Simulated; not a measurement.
```xyz
26
Lattice="4.9054 0.0000 0.0000 0.0000 7.0657 0.0000 -0.5498 0.0000 7.9624" Properties=species:S:1:pos:R:3 pbc="T T T"
Na   -0.1970    6.9232    4.5256
Na    4.5526    3.3903    3.4368
Si    3.3933    4.0264    6.8550
Si    0.9623    0.4935    1.1074
Si    2.8785    0.0028    7.3223
Si    1.4771    3.5356    0.6401
B     2.5894    1.9419    5.1654
B     1.7662    5.4748    2.7970
H     0.7095    2.1934    5.8766
H     3.6461    5.7263    2.0858
H     1.8411    4.5809    4.6066
H     2.5145    1.0481    3.3559
O     3.2455    5.6375    6.6197
O     1.1101    2.1047    1.3428
O     0.0472    3.6785    7.2201
O     4.3084    0.1457    0.7423
O     3.2391    1.1487    6.2656
O     1.1165    4.6816    1.6969
O     2.9811    3.3732    5.4313
O     1.3744    6.9061    2.5312
O     1.3128    0.0043    7.7913
O     3.0428    3.5372    0.1711
O     1.1399    1.7906    5.1015
O     3.2157    5.3234    2.8610
O     1.1845    5.0853    4.0783
O     3.1711    1.5524    3.8842
```

Space group P2₁; not relaxed (largest force 0.4 eV/Å); computed pressure about −3 GPa in this cell.

Method: DFT, r2SCAN, plane-wave PAW, default files, scalar-relativistic.

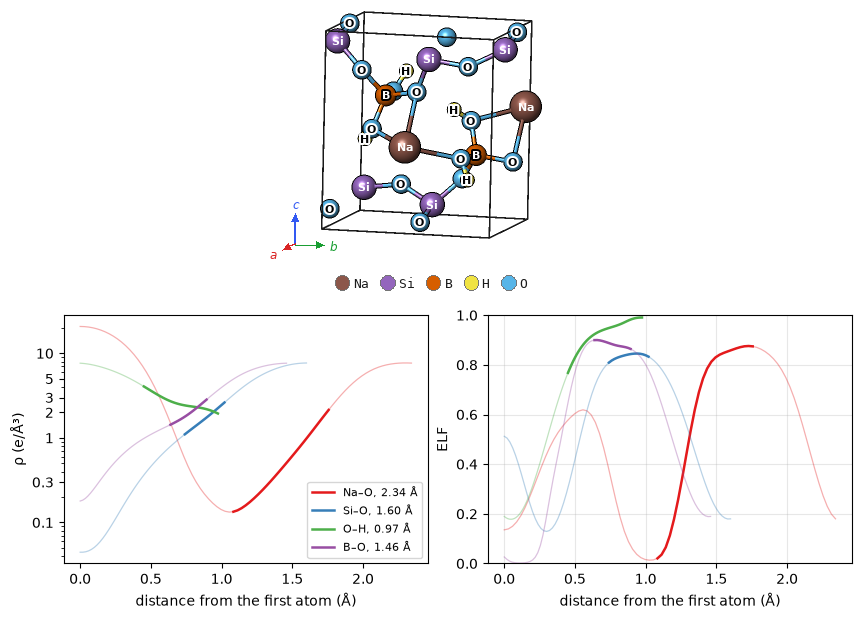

NaSi2BH2O7. Valence electron density and electron localisation function along straight lines between neighbouring atoms. Thin, pale parts lie inside the atomic spheres. The structure is drawn too.

In a PAW calculation such maps are meaningful between the atoms, not at the nuclei.

> What kind of bonding do the profiles show?

Na–O (2.34 Å): the density is about 0.16 e/Å³ at the midpoint; the ELF peaks at about 0.90 in the valence shell of O, 0.6 Å from its nucleus, and is about 0.10 at the midpoint; an ionic contact with no shared pair.
Si–O (1.60 Å): the density is about 1.3 e/Å³ at the midpoint; the ELF peaks at about 0.85 between the atoms, as expected for a shared but strongly polarised pair.
O–H (0.97 Å): ρ at the midpoint is about 3.7 e/Å³; the ELF climbs to about 1 towards the hydrogen, as it does in any bond to H: an ordinary covalent bond to hydrogen.
B–O (1.46 Å): the density is about 1.7 e/Å³ at the midpoint; the ELF peaks at about 0.90 between the atoms, as expected for a polar covalent bond.

The run behind this (26 atoms in its input) took 49 s on one thread of Intel Xeon 6975P-C (Granite Rapids), with a peak memory of 1.1 GiB. The command was `dft run input.yaml --threads 1 --pin off --max-ram 3072MiB --backend cpu --events-out ev --progress --plain --runs-dir out`. The host was shared with other jobs. The program was a development build.
